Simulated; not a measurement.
MnF2: single-point calculation

MnF2 (P4₂/mnm, 6 atoms in the cell), computed with DFT, PBE, plane waves, PAW, Ueff = 3.9 eV on Mn d, spin-polarised.

The structure derives from an entry of the Crystallography Open Database. Figures and captions count atoms from 1; the log counts them from 0 in places.

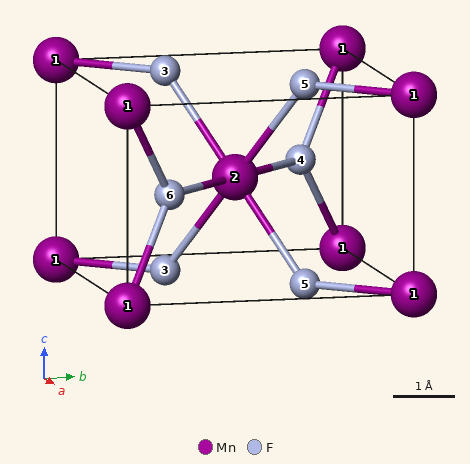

The structure as given in the input (ball-and-stick view of the cell of the calculation, seen slightly off an axis; atoms are numbered from 1 in the order of the input). An atom can appear more than once, as a periodic image.

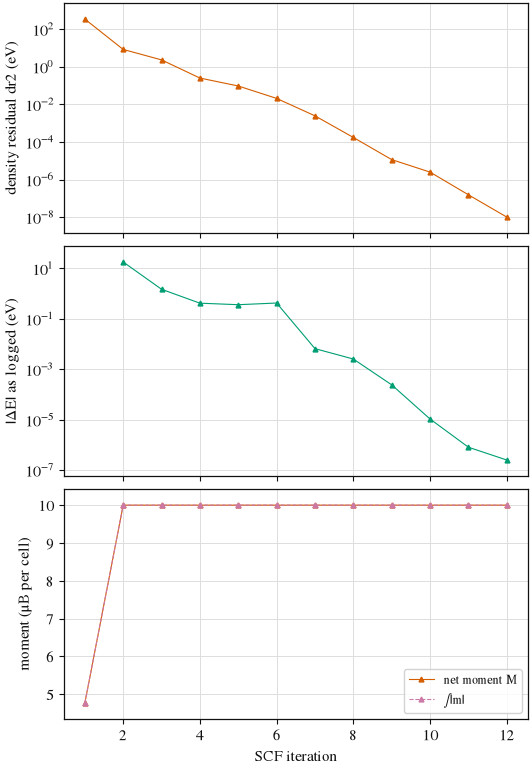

Convergence of the self-consistent field: density residual dr2, size of the energy change and magnetic moment against the SCF iteration. The residual falls at every step. The net moment goes from 4.8 to 10.0 μB per cell.

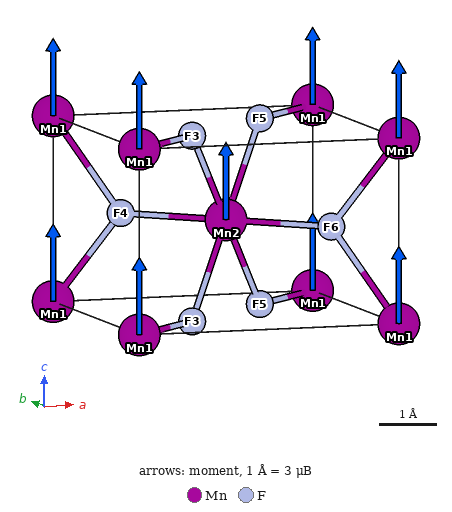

Magnetic moments of the sites as blue arrows (ball-and-stick view of the cell of the calculation, seen slightly off an axis; atoms are numbered from 1 in the order of the input); small moments hardly show. The run is collinear, so the axis drawn is arbitrary. Site moments: Mn1, Mn2 (4.23 μB); all 4 F atoms (0.07 μB). They are counted near the atoms and needn't add up to the moment of the cell.

The input and output of the run follow.

### Input file
```yaml
crystal:
  lattice:
    - [4.860082671891, 0.0, 0.0]
    - [0.0, 4.860082671891, 0.0]
    - [0.0, 0.0, 3.328063372871]
  atoms:
    - { symbol: Mn, position: [2.5955239085e-20, 1.112367389357e-20, 0.0], spin: 5.0 }
    - { symbol: Mn, position: [0.5, 0.5, 0.5], spin: 5.0 }
    - { symbol: F, position: [0.3046524824909, 0.3046524824909, 0.0] }
    - { symbol: F, position: [0.1953475175091, 0.8046524824909, 0.5] }
    - { symbol: F, position: [0.6953475175091, 0.6953475175091, 0.0] }
    - { symbol: F, position: [0.8046524824909, 0.1953475175091, 0.5] }
basis:
  ecutwfc: 420
  ecutrho_ratio: 4
  xc_grid: 3
kpoints:
  mp_grid: { grid: [6, 6, 8] }
hamiltonian:
  xc: pbe
  hubbard: { sites: [{ species: Mn, l: d, u_eff: 3.9 }] }
scf:
  occupations: { method: gaussian, width: 0.05 }
output:
  forces: true
  stress: true
magnetization:
  spin_polarized: true
```

Launch command:
```bash
dft run input.yaml --threads 4 --pin off --max-ram 8192MiB --backend cpu --events-out ev --progress --plain --runs-dir out
```

### Log
```
Mn: projections on atomic orbitals take those of the free atom [Ne] 3s2 3p6 3d5 4s2, of charge +0.00 (hamiltonian.pseudopotentials.projection_atoms); the dataset's partial waves leave at most 9.0e-7 of an orbital's norm unspanned inside its sphere
F: projections on atomic orbitals take those of the free atom [He] 2s2 2p5, of charge +0.00 (hamiltonian.pseudopotentials.projection_atoms); the dataset's partial waves leave at most 1.6e-8 of an orbital's norm unspanned inside its sphere
Engine: dft, aarch64-unknown-linux-gnu
Pseudopotentials: kind: paw
Pseudopotential: Mn, paw, valence charge 15, recommended cutoff 420 eV (normal), Mn.paw
Pseudopotential: F, paw, valence charge 7, recommended cutoff 420 eV (normal), F.paw
Functional definition: PBE
  parameter kappa = 0.804
  parameter beta = 0.06672455060314922
  exchange = pbe_x(kappa = kappa, mu = beta*pi^2/3)
  correlation = pbe_c(beta = beta)
Crystal: 6 atoms, lattice volume = 78.610 Å³
Basis set: ecut = 420 eV, 1511 PW (Γ), exchange–correlation on 108×108×72 points (27 copies of the dense FFT grid, shifted against one another)
Bands: 41, of which v1, the nominal top of the filled ones, is band 29 counted from 1 (28 counted from 0)
Symmetry: 16 space group operations
Space group: P42/mnm (ITA 136), of the structure as read, at distance tolerance 4.3e-5 Å
Magnetic group: BNS 136.495 (UNI 1155), of the structure as read, at distance tolerance 4.3e-5 Å
k-points: 50 of 288
Non-local potential: Mn, projectors of the file, l = 0: 3, l = 1: 2, l = 2: 3, l = 3: 1
Non-local potential: F, projectors of the file, l = 0: 2, l = 1: 2, l = 2: 1
PAW form: soft (Blöchl's): semilocal exchange-correlation on the pseudo side does not see the compensation charge
PAW one-centre angular grid: Mn, 590 points (default); XC on 64 Gauss nodes
PAW one-centre angular grid: F, 110 points (default); XC on 64 Gauss nodes
Initial density: superposition of atomic densities (chi_scale 0.1, normalization cell, long waves kept (reshape's long-wave potential 0.01 eV rms))
Starting moments: Σ|m| = 10 μB on 2 of 6 sites
Initial wavefunctions: pseudopotential atomic-orbital guess
Functional: x = pbe(κ = 0.804, μ = 0.2195149727645171), c = pbe(β = 0.06672455060314922)
SCF iter   1: F=—  HF=-11051.193953 eV  |F-HF|=—  |Δ(HF+E_count)|=         —  Δρ=4.96e-1 (↑1.94e-1 ↓4.96e-1)  dr2=3.41e2  dr2_m=2.25e1  M=4.764 μB ∫|m|=4.764 μB  β_m=0.30  ethr=3.10e-3  ⟨swp⟩=6.0  Hψ=15464  notcnv=0  defer=6
preconditioner: auto → Kerker (q_TF=auto, 2.593 Å⁻¹)  [metal: Δε(μ)=0.004 eV  Ē_g=13.611 eV  σ=0.050 eV  W_gap=0.05  n_scr=22 (ndim 8)  ℏωp=27.1 eV  f_vac=0.062  D(μ)=15.31/eV (n_scr^D=274)]
spin=Collinear: Kerker preconditioning applied to the charge; magnetization (m = ρ↑ − ρ↓) channel mixes plain (no charge-response kernel on spin).
SCF iter   2: F=—  HF=-11033.339506 eV  |F-HF|=—  |Δ(HF+E_count)|=    1.79e1  Δρ=9.67e-2 (↑7.88e-2 ↓9.67e-2)  dr2=8.27e0  dr2_m=1.76e0  M=10.000 μB ∫|m|=10.000 μB  β_m=1.00  ethr=3.10e-3  ⟨swp⟩=4.0  Hψ=10842  notcnv=0  defer=382
preconditioner: auto → Resta (q_TF=auto, 2.593 Å⁻¹)  ε∞=3.9  [insulator: Δε(μ)=2.452 eV  Ē_g=15.980 eV  σ=0.050 eV  W_gap=1.00  n_scr=22 (ndim 8)  ℏωp=27.1 eV  f_vac=0.037  D(μ)=0.00/eV (n_scr^D=0)  ε∞_Penn≈3.9]
spin=Collinear: Resta preconditioning applied to the charge; magnetization (m = ρ↑ − ρ↓) channel mixes plain (no charge-response kernel on spin).
SCF iter   3: F=—  HF=-11031.860579 eV  |F-HF|=—  |Δ(HF+E_count)|=    1.48e0  Δρ=3.96e-2 (↑3.96e-2 ↓3.72e-2)  dr2=2.30e0  dr2_m=1.78e-2  M=10.000 μB ∫|m|=10.000 μB  β_m=1.00  ethr=3.10e-3  ⟨swp⟩=3.0  Hψ=8484  notcnv=0  defer=381
SCF iter   4: F=—  HF=-11032.276229 eV  |F-HF|=—  |Δ(HF+E_count)|=   4.16e-1  Δρ=1.33e-2 (↑1.33e-2 ↓1.28e-2)  dr2=2.49e-1  dr2_m=2.14e-2  M=10.000 μB ∫|m|=10.000 μB  β_m=0.30  ethr=3.10e-3  ⟨swp⟩=2.6  Hψ=9087  notcnv=0  defer=392
Mixer restart at iter 4: flushing history
spin-set hold released at iteration 4 (site moments contracting): the magnetisation degrees of freedom join the quasi-Newton model from the next iteration; the mixer history was flushed
SCF iter   5: F=—  HF=-11032.638038 eV  |F-HF|=—  |Δ(HF+E_count)|=   3.62e-1  Δρ=7.98e-3 (↑7.51e-3 ↓7.98e-3)  dr2=9.43e-2  dr2_m=8.64e-3  M=10.000 μB ∫|m|=10.001 μB  β_m=0.61  ethr=4.30e-4  ⟨swp⟩=2.2  Hψ=5765  notcnv=0  defer=385
SCF iter   6: F=—  HF=-11033.060093 eV  |F-HF|=—  |Δ(HF+E_count)|=   4.22e-1  Δρ=3.82e-3 (↑3.82e-3 ↓3.47e-3)  dr2=2.06e-2  dr2_m=1.00e-3  M=10.000 μB ∫|m|=10.001 μB  β_m=0.59  ethr=1.63e-4  ⟨swp⟩=2.5  Hψ=8030  notcnv=0  defer=385
SCF iter   7: F=—  HF=-11033.066632 eV  |F-HF|=—  |Δ(HF+E_count)|=   6.54e-3  Δρ=9.45e-4 (↑8.45e-4 ↓9.45e-4)  dr2=2.44e-3  dr2_m=4.30e-5  M=10.000 μB ∫|m|=10.001 μB  β_m=0.80  ethr=3.55e-5  ⟨swp⟩=2.1  Hψ=6846  notcnv=0  defer=385
SCF iter   8: F=—  HF=-11033.069170 eV  |F-HF|=—  |Δ(HF+E_count)|=   2.54e-3  Δρ=1.92e-4 (↑1.92e-4 ↓1.84e-4)  dr2=1.73e-4  dr2_m=1.59e-6  M=10.000 μB ∫|m|=10.001 μB  β_m=0.90  ethr=4.21e-6  ⟨swp⟩=2.0  Hψ=6202  notcnv=0  defer=386
SCF iter   9: F=—  HF=-11033.069410 eV  |F-HF|=—  |Δ(HF+E_count)|=   2.40e-4  Δρ=5.67e-5 (↑4.99e-5 ↓5.67e-5)  dr2=1.15e-5  dr2_m=4.72e-8  M=10.000 μB ∫|m|=10.000 μB  β_m=0.95  ethr=2.98e-7  ⟨swp⟩=2.1  Hψ=5573  notcnv=0  defer=386
SCF iter  10: F=—  HF=-11033.069421 eV  |F-HF|=—  |Δ(HF+E_count)|=   1.06e-5  Δρ=6.33e-5 (↑6.33e-5 ↓2.58e-5)  dr2=2.49e-6  dr2_m=5.54e-7  M=10.000 μB ∫|m|=10.000 μB  β_m=0.79  ethr=1.98e-8  ⟨swp⟩=2.0  Hψ=6658  notcnv=0  defer=386
SCF iter  11: F=—  HF=-11033.069420 eV  |F-HF|=—  |Δ(HF+E_count)|=   8.07e-7  Δρ=1.27e-5 (↑1.27e-5 ↓7.14e-6)  dr2=1.55e-7  dr2_m=2.75e-8  M=10.000 μB ∫|m|=10.000 μB  β_m=0.90  ethr=4.28e-9  ⟨swp⟩=2.0  Hψ=6520  notcnv=0  defer=386
SCF iter  12: F=-11033.069420 eV  HF=-11033.069420 eV  |F-HF|=1.81e-8  |Δ(HF+E_count)|=   2.51e-7  Δρ=1.87e-6 (↑1.87e-6 ↓1.69e-6)  dr2=1.01e-8  dr2_m=3.21e-10  M=10.000 μB ∫|m|=10.000 μB  ethr=1.72e-10  ⟨swp⟩=3.6  Hψ=10792  notcnv=0
SCF 1 converged in 12 iterations: F = -11033.069420 eV  dr2 = 1.01e-8
  greatest PAW one-centre occupation: 1.004 electrons in one spin orbital (limit 2), on the Mn atom at site 0 (counted from 0), in its partial waves of l = 1
WARN: an SCF from antiferromagnetic starting moments (-5.00, 5.00, 0.00, 0.00, 0.00, 0.00 Bohr magnetons, atom by atom) was not made, by what the run has read of turns of its moments that order reads lower: the deck asks for what bars it, or types moments that do (magnetization.spin_polarized, in the input reference, names some of the keys), or the run goes by scf.lower_state_search: light, the default, which as a rule tries one only behind a close that has lost an order of both signs, or on which an open d or half-filled 4f shell of a PAW file has lost a moment that was set nearer to Hund's than to what is left; or, under a Hubbard U, one that names an f shell that the input leaves bare beside given moments, or a larger moment for a shell of low spin that is given one. standard, with a start from the atoms, tries one behind each close (in a relaxation, ahead of its steps or at their end). To set out from that order, type those moments (crystal.atoms[].spin; where shells were raised to Hund's moment, beside crystal.symmetry.detect: false) under scf.lower_state_search: light. The bands of the close that named these starting moments, or of the one ahead of a search that led to it (under cold or Methfessel-Paxton smearing those of the Gaussian ahead of it) read a cost of -41.02 meV for the turn to them, carried on from a small turn (-41.02 by the pairs of d shells alone)
SCF converged after 12 iterations
Magnetization: 10.0000 μB (34.0000 up, 24.0000 down)
Absolute magnetization: 10.0005 μB (∫|ρ↑−ρ↓|, with the PAW one-centre terms)
Spin contamination: 0.0074 ħ² per cell (⟨S²⟩ above its minimum at these occupations)
Per-site moments (μB) at R_I (Å): [(4.226711770942086, 0.8637485452408522), (4.226711770942091, 0.8637485452408524), (0.07146606253665948, 0.8637485452408522), (0.07146606253665948, 0.8637485452408524), (0.07146606253665964, 0.8637485452408526), (0.0714660625366599, 0.8637485452408524)]
Free energy (F): -11033.069420 eV
Harris-Foulkes:  -11033.069420 eV  (|F-HF|=1.81e-8)
Internal energy: -11033.069420 eV  (E = F + TS)
E sigma→0 (E₀):  -11033.069420 eV
Fermi energy:    7.262228 eV
--- Per-component energies (eV) ---
  E_band       = -836.216772
  E_kinetic    = 1422.059289
  E_local      = -7218.934771  (includes V_loc(G=0)·N_el)
  E_nonlocal   = 808.274988
  E_hartree    = 2875.383153
  E_xc         = -538.563808
  E_vxc        = -689.199610  (∫ρ·V_xc dr)
  E_hubbard    = 0.774043  (on-site DFT+U / exact-exchange correction)
  E_vhub       = -18.671507  (the Hubbard potential's part of the band-sum identity)
  E_paw        = -3421.688614  (= ΣΔE_a)
  E_vpaw       = -890.520861  (= ΣTr[D̂ρ^β])
  E_aug_tail   = 0.008193  (compensation charges beyond the density's cutoff)
  E_ewald      = -4960.381895
  E_smearing   = -0.000000  (= −TS)
  E_closure    = 0.000000  (closes the sum)
  Σ components = -11033.069420   (vs F -11033.069420, Δ=0.00e0)
--- Forces (eV/Å), atoms counted from 1 ---
  atom   1  Mn     0.00000000    -0.00000000     0.00000000
  atom   2  Mn     0.00000000     0.00000000     0.00000000
  atom   3  F      0.00564948     0.00564948     0.00000000
  atom   4  F     -0.00564948     0.00564948     0.00000000
  atom   5  F     -0.00564948    -0.00564948     0.00000000
  atom   6  F      0.00564948    -0.00564948     0.00000000
  max |Σ_I F_I| component: 1.73e-18 eV/Å
--- Stress (GPa, compression-positive) ---
        5.692616       0.000000       0.000000
        0.000000       5.692616       0.000000
        0.000000       0.000000       5.728176
  P = ⅓ Tr σ = 5.7045 GPa (57.045 kbar)
Occupation matrices written to [file]
```

### Summary

```csv
quantity,value
outcome,converged
space group (tolerance 0.01 Å),P4₂/mnm (136)
electrons treated,58
free energy,−11033.0694 eV
Fermi energy,7.262 eV
net moment of the cell,10.00 μB
integrated absolute moment,10.00 μB
pressure,5.70 GPa
largest force (length of the vector),0.008 eV/Å
hardware,"4 threads of Arm Neoverse V2, 24 GiB of memory available, shared host"
wall time,7.6 s (CPU time 27 s)
peak memory,0.63 GiB
```

### Notes

Settings chosen away from the usual ones: basis.xc_grid = 3. The electronic state found may not be the lowest one. The program warns: another magnetic order may lie lower. The cell is under a pressure of 5.7 GPa at this level, so it is not at its equilibrium volume.
